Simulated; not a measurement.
# Ba2SrTeO6: one candidate structure, part 2 of 4

Where does Ba2SrTeO6 go from the start given, structure listed in a database for this formula (R-3, No. 148)?

DFT r2SCAN, scalar-relativistic, plane waves, PAW.

## 3. Rough relaxation on the coarse mesh

Input file input.yaml:

```yaml
crystal:
  lattice:
    - [3.0944710173, 1.7865936749, 4.9666109846]
    - [-3.0944710173, 1.7865936749, 4.9666109846]
    - [0.0, -3.5731873497, 4.9666109846]
  atoms:
    - { symbol: Ba, position: [0.25206, 0.25206, 0.25206] }
    - { symbol: Ba, position: [0.74794, 0.74794, 0.74794] }
    - { symbol: Sr, position: [0.0, 0.0, 0.0] }
    - { symbol: Te, position: [0.5, 0.5, 0.5] }
    - { symbol: O, position: [0.328441, 0.717506, 0.22634] }
    - { symbol: O, position: [0.717506, 0.22634, 0.328441] }
    - { symbol: O, position: [0.22634, 0.328441, 0.717506] }
    - { symbol: O, position: [0.671559, 0.282494, 0.77366] }
    - { symbol: O, position: [0.77366, 0.671559, 0.282494] }
    - { symbol: O, position: [0.282494, 0.77366, 0.671559] }
basis:
  ecutwfc: 500
kpoints:
  mp_grid: { grid: [3, 3, 3] }
hamiltonian:
  xc: r2scan
scf:
  occupations: { method: gaussian, width: 0.1 }
  lower_state_search: "off"
output:
  forces: true
  stress: true
  eigenvalues: true
relax:
  adjacent_minimum: "off"
  f_tol: 0.04
  max_steps: 70
  cell: { stress_tol: 0.4 }
```

Launch:

```
$ dft run input.yaml --threads 1 --pin off --max-ram 2560MiB --backend cpu --events-out ev --progress --plain --runs-dir out
```

What it wrote:

```text
Warning: RAYON_NUM_THREADS=1 ignored (pool sized by the plan → 1); use --threads N
Engine: dft, x86_64-unknown-linux-gnu
Pseudopotentials: kind: paw
Pseudopotential: Ba, paw, valence charge 10, recommended cutoff 500 eV (meta_gga), Ba.paw
Pseudopotential: Sr, paw, valence charge 10, recommended cutoff 500 eV (meta_gga), Sr.paw
Pseudopotential: Te, paw, valence charge 16, recommended cutoff 500 eV (meta_gga), Te.paw
Pseudopotential: O, paw, valence charge 6, recommended cutoff 500 eV (meta_gga), O.paw
Functional definition: r2SCAN
  parameter k0 = 0.174
  parameter k1 = 0.065
  parameter a1 = 4.9479
  exchange = r2scan_x(k0 = k0, k1 = k1, a1 = a1)
  correlation = r2scan_c
Crystal: 10 atoms, lattice volume = 164.749 Å³
Basis set: ecut = 500 eV, 4183 PW (Γ), exchange–correlation on 180×180×180 points (64 copies of the dense FFT grid, shifted against one another)
Bands: 51, of which v1, the nominal top of the filled ones, is band 41 counted from 1 (40 counted from 0)
Symmetry: 6 space group operations
Space group: R-3 (ITA 148), of the structure as read, at distance tolerance 5.5e-5 Å
k-points: 6 of 27
Non-local potential: Ba, projectors of the file, l = 0: 3, l = 1: 2, l = 2: 2, l = 3: 2
Non-local potential: Sr, projectors of the file, l = 0: 3, l = 1: 2, l = 2: 2
Non-local potential: Te, projectors of the file, l = 0: 2, l = 1: 2, l = 2: 2, l = 3: 2
Non-local potential: O, projectors of the file, l = 0: 2, l = 1: 2, l = 2: 1
PAW form: soft (Blöchl's): semilocal exchange-correlation on the pseudo side does not see the compensation charge
PAW frozen core: Ba, regenerated for the run's functional (the file was generated under x = pbe(κ = 0.804, μ = 0.2195149727645171), c = pbe(β = 0.06672455060314922))
PAW frozen core: Sr, regenerated for the run's functional (the file was generated under x = pbe(κ = 0.804, μ = 0.2195149727645171), c = pbe(β = 0.06672455060314922))
PAW frozen core: Te, regenerated for the run's functional (the file was generated under x = pbe(κ = 0.804, μ = 0.2195149727645171), c = pbe(β = 0.06672455060314922))
PAW frozen core: O, regenerated for the run's functional (the file was generated under x = pbe(κ = 0.804, μ = 0.2195149727645171), c = pbe(β = 0.06672455060314922))
PAW one-centre angular grid: Ba, 302 points (default); XC on 160 Gauss nodes
PAW one-centre angular grid: Sr, 302 points (default); XC on 160 Gauss nodes
PAW one-centre angular grid: Te, 590 points (default); XC on 160 Gauss nodes
PAW one-centre angular grid: O, 302 points (default); XC on 160 Gauss nodes
Initial density: superposition of atomic densities (neutral atoms: chi_scale 0, normalization atom), corrected by the library's trained network
Initial wavefunctions: pseudopotential atomic-orbital guess
Functional: x = r2scan, c = r2scan; τ floored in thin density (d = 2e-4 eV/Å³)
SCF iter   1: F=-25900.236183 eV  HF=-25900.005840 eV  |F-HF|=2.30e-1  |Δ(HF+E_count)|=         —  Δρ=7.82e-3  dr2=1.19e-1  dr2_τ=3.74e-1  ethr=1.77e-3  ⟨swp⟩=9.3  Hψ=1680  notcnv=0
preconditioner: auto → Resta (q_TF=auto, 2.429 Å⁻¹)  ε∞=3.6  [insulator: Δε(μ)=3.893 eV  Ē_g=14.617 eV  σ=0.100 eV  W_gap=1.00  n_scr=50 (ndim 8)  ℏωp=23.5 eV  f_vac=0.000  D(μ)=0.00/eV (n_scr^D=0)  ε∞_Penn≈3.6]
SCF iter   2: F=-25900.289136 eV  HF=-25900.296843 eV  |F-HF|=7.71e-3  |Δ(HF+E_count)|=   2.91e-1  Δρ=4.36e-3  dr2=1.99e-2  dr2_τ=2.97e-3  ethr=1.45e-4  ⟨swp⟩=2.0  Hψ=620  notcnv=0  defer=16
SCF iter   3: F=-25900.292828 eV  HF=-25900.293568 eV  |F-HF|=7.39e-4  |Δ(HF+E_count)|=   3.28e-3  Δρ=1.25e-3  dr2=2.12e-3  dr2_τ=2.59e-4  ethr=2.43e-5  ⟨swp⟩=2.0  Hψ=476  notcnv=0  defer=16
SCF iter   4: F=-25900.293346 eV  HF=-25900.293327 eV  |F-HF|=1.98e-5  |Δ(HF+E_count)|=   2.41e-4  Δρ=2.95e-4  dr2=7.59e-5  dr2_τ=1.35e-5  ethr=2.59e-6  ⟨swp⟩=2.2  Hψ=501  notcnv=0  defer=16
SCF iter   5: F=-25900.293224 eV  HF=-25900.293226 eV  |F-HF|=1.71e-6  |Δ(HF+E_count)|=   1.01e-4  Δρ=6.03e-5  dr2=6.66e-6  dr2_τ=3.78e-7  ethr=9.26e-8  ⟨swp⟩=2.0  Hψ=501  notcnv=0  defer=16
SCF iter   6: F=-25900.293227 eV  HF=-25900.293227 eV  |F-HF|=6.81e-7  |Δ(HF+E_count)|=   1.57e-6  Δρ=2.21e-5  dr2=9.46e-7  dr2_τ=5.82e-8  ethr=8.12e-9  ⟨swp⟩=2.0  Hψ=494  notcnv=0  defer=16
SCF iter   7: F=-25900.293227 eV  HF=-25900.293227 eV  |F-HF|=5.76e-9  |Δ(HF+E_count)|=   1.58e-7  Δρ=3.89e-6  dr2=2.32e-8  dr2_τ=1.12e-9  ethr=1.22e-10  ⟨swp⟩=11.8  Hψ=1767  notcnv=0
SCF 1 converged in 7 iterations: F = -25900.293227 eV  dr2 = 2.32e-8
relax step   1: F+E_penalty+E_count = -25900.29322732 eV  Δ(F+E_penalty+E_count) = +0.000e0 eV  max|allowed force component| = 3.476e-1 eV/Å  Δτ_max = 0.0000 Å  P = -4.237 GPa  Ω = 164.749 Å³  (7 SCF iters, dr2 threshold 1.00e-7 eV, accepted)
Crystal: 10 atoms, lattice volume = 154.413 Å³
Basis set: ecut = 500 eV, 3893 PW (Γ), exchange–correlation on 180×180×180 points (64 copies of the dense FFT grid, shifted against one another)
Initial density: handed on by an earlier stage of this run
Initial wavefunctions: those handed on with the density
iter 1 solved again at ethr=1.18e-4 eV; its pass at ethr=3.10e-3 eV (dr2=9.67e-2 eV) is discarded
SCF iter   1: F=-25900.264723 eV  HF=-25900.218234 eV  |F-HF|=4.65e-2  |Δ(HF+E_count)|=         —  Δρ=6.09e-3  dr2=9.70e-2  dr2_τ=2.63e-1  ethr=1.18e-4  ⟨swp⟩=1.0  Hψ=1516  notcnv=0
preconditioner: auto → Resta (q_TF=auto, 2.455 Å⁻¹)  ε∞=3.7  [insulator: Δε(μ)=4.412 eV  Ē_g=14.853 eV  σ=0.100 eV  W_gap=1.00  n_scr=44 (ndim 8)  ℏωp=24.3 eV  f_vac=0.000  D(μ)=0.00/eV (n_scr^D=0)  ε∞_Penn≈3.7]
SCF iter   2: F=-25900.302911 eV  HF=-25900.318391 eV  |F-HF|=1.55e-2  |Δ(HF+E_count)|=   1.00e-1  Δρ=3.12e-3  dr2=2.69e-2  dr2_τ=6.91e-4  ethr=1.18e-4  ⟨swp⟩=2.0  Hψ=583  notcnv=0
SCF iter   3: F=-25900.314124 eV  HF=-25900.314125 eV  |F-HF|=5.67e-7  |Δ(HF+E_count)|=   4.27e-3  Δρ=8.76e-4  dr2=7.67e-4  dr2_τ=1.59e-4  ethr=3.29e-5  ⟨swp⟩=2.0  Hψ=432  notcnv=0
SCF iter   4: F=-25900.314213 eV  HF=-25900.314208 eV  |F-HF|=5.67e-6  |Δ(HF+E_count)|=   8.30e-5  Δρ=3.25e-4  dr2=1.27e-4  dr2_τ=1.46e-5  ethr=9.36e-7  ⟨swp⟩=2.0  Hψ=512  notcnv=0
SCF iter   5: F=-25900.314245 eV  HF=-25900.314244 eV  |F-HF|=5.01e-7  |Δ(HF+E_count)|=   3.62e-5  Δρ=1.26e-4  dr2=2.25e-5  dr2_τ=2.01e-6  ethr=1.55e-7  ⟨swp⟩=3.0  Hψ=536  notcnv=0
SCF iter   6: F=-25900.314249 eV  HF=-25900.314248 eV  |F-HF|=2.50e-7  |Δ(HF+E_count)|=   4.34e-6  Δρ=3.66e-5  dr2=1.91e-6  dr2_τ=1.01e-7  ethr=2.75e-8  ⟨swp⟩=2.3  Hψ=520  notcnv=0
SCF iter   7: F=-25900.314249 eV  HF=-25900.314249 eV  |F-HF|=3.68e-8  |Δ(HF+E_count)|=   6.07e-7  Δρ=9.43e-6  dr2=1.55e-7  dr2_τ=7.29e-9  ethr=1.22e-9  ⟨swp⟩=9.2  Hψ=1521  notcnv=0
SCF 2 converged in 7 iterations: F = -25900.314249 eV  dr2 = 1.55e-7
relax step   2: F+E_penalty+E_count = -25900.31424897 eV  Δ(F+E_penalty+E_count) = -2.102e-2 eV  max|allowed force component| = 3.059e-1 eV/Å  Δτ_max = 0.0207 Å  P = +2.871 GPa  Ω = 154.413 Å³  energy of the carried Pulay correction = +3.453e-3 eV  (7 SCF iters, dr2 threshold 1.00e-6 eV, accepted)
Crystal: 10 atoms, lattice volume = 159.327 Å³
Basis set: ecut = 500 eV, 4007 PW (Γ), exchange–correlation on 180×180×180 points (64 copies of the dense FFT grid, shifted against one another)
iter 1 solved again at ethr=4.55e-5 eV; its pass at ethr=3.10e-3 eV (dr2=3.73e-2 eV) is discarded
SCF iter   1: F=-25900.358761 eV  HF=-25900.290360 eV  |F-HF|=6.84e-2  |Δ(HF+E_count)|=         —  Δρ=4.29e-3  dr2=3.78e-2  dr2_τ=1.83e-1  ethr=4.55e-5  ⟨swp⟩=1.0  Hψ=1511  notcnv=0
preconditioner: auto → Resta (q_TF=auto, 2.442 Å⁻¹)  ε∞=3.7  [insulator: Δε(μ)=4.232 eV  Ē_g=14.664 eV  σ=0.100 eV  W_gap=1.00  n_scr=50 (ndim 8)  ℏωp=23.9 eV  f_vac=0.000  D(μ)=0.00/eV (n_scr^D=0)  ε∞_Penn≈3.7]
SCF iter   2: F=-25900.374366 eV  HF=-25900.379729 eV  |F-HF|=5.36e-3  |Δ(HF+E_count)|=   8.94e-2  Δρ=2.19e-3  dr2=9.57e-3  dr2_τ=3.92e-4  ethr=4.55e-5  ⟨swp⟩=2.0  Hψ=580  notcnv=0
SCF iter   3: F=-25900.377360 eV  HF=-25900.378536 eV  |F-HF|=1.18e-3  |Δ(HF+E_count)|=   1.19e-3  Δρ=1.19e-3  dr2=1.68e-3  dr2_τ=3.07e-4  ethr=1.17e-5  ⟨swp⟩=2.2  Hψ=474  notcnv=0
SCF iter   4: F=-25900.378254 eV  HF=-25900.378223 eV  |F-HF|=3.05e-5  |Δ(HF+E_count)|=   3.12e-4  Δρ=3.08e-4  dr2=1.15e-4  dr2_τ=7.22e-6  ethr=2.05e-6  ⟨swp⟩=2.0  Hψ=436  notcnv=0
SCF iter   5: F=-25900.378143 eV  HF=-25900.378143 eV  |F-HF|=2.95e-7  |Δ(HF+E_count)|=   8.02e-5  Δρ=7.72e-5  dr2=7.80e-6  dr2_τ=1.18e-6  ethr=1.40e-7  ⟨swp⟩=2.3  Hψ=489  notcnv=0
SCF iter   6: F=-25900.378145 eV  HF=-25900.378145 eV  |F-HF|=8.89e-8  |Δ(HF+E_count)|=   1.82e-6  Δρ=2.77e-5  dr2=7.96e-7  dr2_τ=6.83e-8  ethr=1.22e-9  ⟨swp⟩=9.2  Hψ=1614  notcnv=0
SCF 3 converged in 6 iterations: F = -25900.378145 eV  dr2 = 7.96e-7
relax step   3: F+E_penalty+E_count = -25900.37814497 eV  Δ(F+E_penalty+E_count) = -6.390e-2 eV  max|allowed force component| = 6.105e-2 eV/Å  Δτ_max = 0.0244 Å  P = -0.317 GPa  Ω = 159.327 Å³  energy of the carried Pulay correction = +1.784e-3 eV  (6 SCF iters, dr2 threshold 1.00e-6 eV, accepted)
[... 11 lines left out ...]
relax step   4: F+E_penalty+E_count = -25900.37272845 eV  Δ(F+E_penalty+E_count) = +5.417e-3 eV  max|allowed force component| = 1.573e-1 eV/Å  Δτ_max = 0.0395 Å  P = -0.186 GPa  Ω = 159.467 Å³  energy of the carried Pulay correction = +1.737e-3 eV  (6 SCF iters, dr2 threshold 2.33e-7 eV, rejected (line search))
[... 11 lines left out ...]
relax step   5: F+E_penalty+E_count = -25900.38055588 eV  Δ(F+E_penalty+E_count) = -2.411e-3 eV  max|allowed force component| = 4.607e-3 eV/Å  Δτ_max = 0.0132 Å  P = +0.003 GPa  Ω = 159.069 Å³  energy of the carried Pulay correction = +1.870e-3 eV  (7 SCF iters, accepted)
Initial wavefunctions: pseudopotential atomic-orbital guess (no wavefunctions were taken with the density)
iter 1 solved again at ethr=1.84e-7 eV; its pass at ethr=3.10e-3 eV (dr2=1.51e-4 eV) is discarded
SCF iter   1: F=-25900.378620 eV  HF=-25900.378617 eV  |F-HF|=3.20e-6  |Δ(HF+E_count)|=         —  Δρ=8.80e-5  dr2=1.18e-6  dr2_τ=5.26e-6  ethr=1.84e-7  ⟨swp⟩=3.8  Hψ=2646  notcnv=0
preconditioner: auto → Resta (q_TF=auto, 2.443 Å⁻¹)  ε∞=3.7  [insulator: Δε(μ)=4.284 eV  Ē_g=14.685 eV  σ=0.100 eV  W_gap=1.00  n_scr=50 (ndim 8)  ℏωp=23.9 eV  f_vac=0.000  D(μ)=0.00/eV (n_scr^D=0)  ε∞_Penn≈3.7]
SCF iter   2: F=-25900.378490 eV  HF=-25900.378490 eV  |F-HF|=7.30e-7  |Δ(HF+E_count)|=   1.28e-4  Δρ=4.57e-5  dr2=3.32e-7  dr2_τ=3.96e-7  ethr=1.44e-9  ⟨swp⟩=2.0  Hψ=551  notcnv=0
SCF iter   3: F=-25900.378490 eV  HF=-25900.378490 eV  |F-HF|=4.59e-8  |Δ(HF+E_count)|=   7.79e-7  Δρ=9.01e-6  dr2=6.74e-8  dr2_τ=1.66e-8  ethr=4.05e-10  ⟨swp⟩=2.0  Hψ=504  notcnv=0
SCF iter   4: F=-25900.378490 eV  HF=-25900.378490 eV  |F-HF|=7.28e-12  |Δ(HF+E_count)|=   8.19e-9  Δρ=1.07e-6  dr2=1.05e-9  dr2_τ=1.46e-10  ethr=7.80e-12  ⟨swp⟩=6.3  Hψ=1750  notcnv=0
SCF 6 converged in 4 iterations: F = -25900.378490 eV  dr2 = 1.05e-9
relax step   6: F+E_penalty+E_count = -25900.37849029 eV  Δ(F+E_penalty+E_count) = +2.066e-3 eV  max|allowed force component| = 4.754e-3 eV/Å  Δτ_max = 0.0000 Å  P = +0.015 GPa  Ω = 159.069 Å³  stress off target by 3.48e-2 GPa  SCF on the basis re-selected at this cell (its energy is not comparable with the rows above)  (4 SCF iters)
basis re-selected at this cell: Δ(F+E_penalty+E_count) = +2.066e-3 eV, ΔP = +0.013 GPa vs the last step (what re-selecting the basis moved, of the pressure what is left beyond the Pulay correction that the steps carried, after the strain that the cell walked since its last selection, with what the two solves' SCF thresholds leave and, on support functions, any second-order correction that the steps lacked; it is no measure of the basis error at this ecutwfc). This SCF's stress stands 3.48e-2 GPa from its target on what of the cell is left free (relax.cell.stress_tol is 4.00e-1 GPa) and its largest allowed force component is 4.75e-3 eV/Å (relax.f_tol is 4.00e-2 eV/Å): within both
SCF converged after 4 iterations
Free energy (F): -25900.378490 eV
Harris-Foulkes:  -25900.378490 eV  (|F-HF|=7.28e-12)
Internal energy: -25900.378490 eV  (E = F + TS)
E sigma→0 (E₀):  -25900.378490 eV
Fermi energy:    10.499901 eV
--- Per-component energies (eV) ---
  E_band       = -367.229560
  E_kinetic    = 1835.534824
  E_local      = -4856.683121  (includes V_loc(G=0)·N_el)
  E_nonlocal   = 288.885669
  E_hartree    = 2128.243911
  E_xc         = -1040.496105
  E_vxc        = -1229.503110  (∫ρ·V_xc dr)
  E_paw        = -18871.367671  (= ΣΔE_a)
  E_vpaw       = -734.160650  (= ΣTr[D̂ρ^β])
  E_aug_tail   = 0.006197  (compensation charges beyond the density's cutoff)
  E_vtau       = 72.202165  (kinetic-family band-sum trace: ∫τ·v_τ [+ j·A + Jᵃ·Aᵃ] dr)
  E_ewald      = -5384.590199
  E_core_change = 0.088005  (= ΣΔE_core)
  E_smearing   = -0.000000  (= −TS)
  E_closure    = -0.000000  (closes the sum)
  Σ components = -25900.378490   (vs F -25900.378490, Δ=0.00e0)
--- Forces (eV/Å), atoms counted from 1 ---
  atom   1  Ba     0.00000000    -0.00000000    -0.00057199
  atom   2  Ba     0.00000000     0.00000000     0.00057199
  atom   3  Sr     0.00000000    -0.00000000    -0.00000000
  atom   4  Te     0.00000000    -0.00000000    -0.00000000
  atom   5  O     -0.00475443    -0.00120779    -0.00139884
  atom   6  O      0.00133124     0.00472135    -0.00139884
  atom   7  O      0.00342319    -0.00351356    -0.00139884
  atom   8  O      0.00475443     0.00120779     0.00139884
  atom   9  O     -0.00342319     0.00351356     0.00139884
  atom  10  O     -0.00133124    -0.00472135     0.00139884
  max |Σ_I F_I| component: 1.30e-18 eV/Å
--- Stress (GPa, compression-positive) ---
        0.005214      -0.000001      -0.000000
        0.000001       0.005214       0.000000
       -0.000000       0.000000       0.034832
  P = ⅓ Tr σ = 0.0151 GPa (0.151 kbar)
--- Band table (eV; the first three rows and the last of 6) ---
  k-point 0: bands = ["-29.5785", "-29.5785", "-29.4607", "-29.4540", "-29.4540", "-24.4406", "-17.5982", "-17.4909", "-11.1490", "-9.5108", "-9.5108", "-9.4652", "-8.3492", "-8.3492", "-5.8578", "-5.8114", "-5.8114", "-2.6920", "-2.6061", "-2.6061", "-2.2937", "-2.2760", "-2.2760", "-0.3665", "4.1924", "4.2368", "4.2368", "6.2587", "6.2587", "6.3424", "6.6233", "6.6233", "7.3825", "7.4266", "7.4266", "7.6790", "7.6790", "7.7164", "8.2467", "8.2467", "8.2553", "12.6399", "13.9946", "13.9946", "14.7180", "14.9208", "14.9337", "14.9337", "15.1794", "15.1794", "15.9800"]
  k-point 1: bands = ["-29.5785", "-29.5785", "-29.4607", "-29.4540", "-29.4540", "-24.4401", "-17.5680", "-17.5137", "-11.2773", "-9.3867", "-9.3634", "-9.3463", "-8.6211", "-8.5821", "-6.0179", "-5.6732", "-5.6134", "-2.5479", "-2.5014", "-2.3632", "-2.3338", "-2.3179", "-2.2671", "0.1552", "3.6833", "3.7768", "3.8508", "5.9328", "6.2681", "6.2933", "6.8721", "6.9673", "7.0249", "7.1222", "7.1410", "7.5091", "7.5229", "7.6289", "8.0959", "8.1886", "8.3090", "13.5735", "14.6319", "14.7428", "14.9398", "15.1292", "15.2999", "15.4901", "15.7409", "15.9695", "16.5778"]
  k-point 2: bands = ["-29.5785", "-29.5785", "-29.4607", "-29.4540", "-29.4540", "-24.4399", "-17.5665", "-17.5119", "-11.2560", "-9.5588", "-9.5344", "-9.3371", "-8.5535", "-8.3031", "-5.8227", "-5.7845", "-5.7414", "-2.4848", "-2.4542", "-2.3720", "-2.3199", "-2.2807", "-2.2404", "-0.0653", "3.8143", "4.0816", "4.1125", "5.6269", "6.2251", "6.2919", "6.5673", "6.8086", "6.9971", "7.0695", "7.2889", "7.3215", "7.5089", "7.5416", "7.9240", "7.9597", "8.3557", "13.2178", "14.7642", "14.9678", "15.1031", "15.3178", "15.5097", "15.7804", "16.1322", "16.4610", "16.7479"]
  k-point 5: bands = ["-29.5785", "-29.5785", "-29.4607", "-29.4540", "-29.4540", "-24.4397", "-17.5406", "-17.5350", "-11.2988", "-9.5217", "-9.3952", "-9.3840", "-8.5828", "-8.4571", "-5.9028", "-5.7818", "-5.6046", "-2.4164", "-2.3651", "-2.3515", "-2.3198", "-2.2494", "-2.2294", "0.0539", "3.6637", "3.7809", "4.1406", "5.7505", "5.9715", "6.2039", "6.6324", "6.9506", "7.0063", "7.0472", "7.1365", "7.2264", "7.4364", "7.5025", "7.9162", "7.9664", "8.2413", "13.5163", "15.1722", "15.3179", "15.4048", "15.5203", "15.8145", "15.8331", "16.1954", "16.3618", "16.6045"]
--- Relaxed structure (5 steps of the walk, 4 accepted, 1 SCFs on fresh bases) ---
  F+E_penalty+E_count = -25900.37849029 eV   max|allowed force component| = 4.754e-3 eV/Å   (the final SCF, on the basis selected at the relaxed cell)
  cell:  # Å, volume = 159.0687 Å³
    - [3.0573915564492506, 1.765185838150548, 4.912379782253256]
    - [-3.0573915564492506, 1.765185838150548, 4.912379782253256]
    - [-2.1517536754976255e-18, -3.530371676251643, 4.912379782271027]
  atoms:
    - { symbol: Ba, position: [0.251619580217372, 0.251619580217372, 0.251619580217372] }
    - { symbol: Ba, position: [0.748380419782628, 0.748380419782628, 0.7483804197826278] }
    - { symbol: Sr, position: [9.917993126144471e-20, -4.096708144804157e-20, 2.9106424907108846e-20] }
    - { symbol: Te, position: [0.5, 0.5, 0.5] }
    - { symbol: O, position: [0.32638557840786786, 0.7175681696408941, 0.22919584251199154] }
    - { symbol: O, position: [0.717568169640894, 0.22919584251199157, 0.3263855784078677] }
    - { symbol: O, position: [0.2291958425119915, 0.32638557840786775, 0.717568169640894] }
    - { symbol: O, position: [0.6736144215921323, 0.282431830359106, 0.7708041574880085] }
    - { symbol: O, position: [0.7708041574880086, 0.6736144215921323, 0.28243183035910596] }
    - { symbol: O, position: [0.282431830359106, 0.7708041574880085, 0.6736144215921321] }
```

Run time: 39 s. Hardware: 1 thread of Intel Xeon 6975P-C (Granite Rapids), shared host; peak memory 0.91 GiB.

Step by step:

| step | E - E(step 1) (eV/cell) | largest force component (eV/Å) | pressure (GPa) | volume (Å³) |
| --- | --- | --- | --- | --- |
| 1 | 0.0000 | 0.3476 | -4.24 | 164.75 |
| 2 | -0.0210 | 0.3059 | 2.87 | 154.41 |
| 3 | -0.0849 | 0.0611 | -0.32 | 159.33 |
| 4 | -0.0795 | 0.1573 | -0.19 | 159.47 |
| 5 | -0.0873 | 0.0046 | 0.00 | 159.07 |
| 6 | -0.0853 | 0.0048 | 0.02 | 159.07 |

Step 1 is the start. Step 6 repeats the geometry before it on a plane-wave basis chosen anew for that cell, so its energy need not be comparable with the rows above. Step 4 was tried and not accepted.

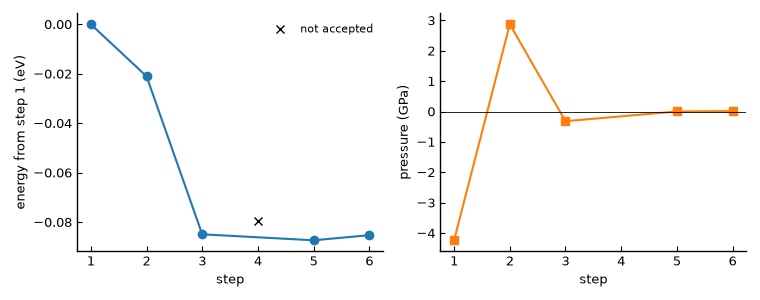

Energy and pressure along the relaxation.

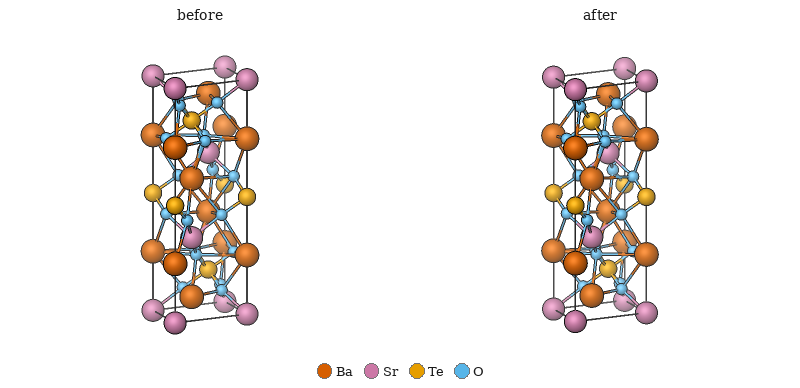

The structure before (left) and after (right) the relaxation, drawn at the same scale.

Lengths and angles in the start's conventional setting:

|  | before | after | change |
| --- | --- | --- | --- |
| a (Å) | 6.189 | 6.115 | -1.2 % |
| b (Å) | 6.189 | 6.115 | -1.2 % |
| c (Å) | 14.900 | 14.737 | -1.1 % |
| volume (Å³/atom) | 16.47 | 15.91 | -3.4 % |
| shortest distance (Å) | 1.963 | 1.934 | -1.5 % |
| space group (0.01 Å) | R-3 | R-3 | same |

The run keeps the 6 symmetry operations of the start, so it could not have lowered the symmetry.

[end of part 2 of 4]
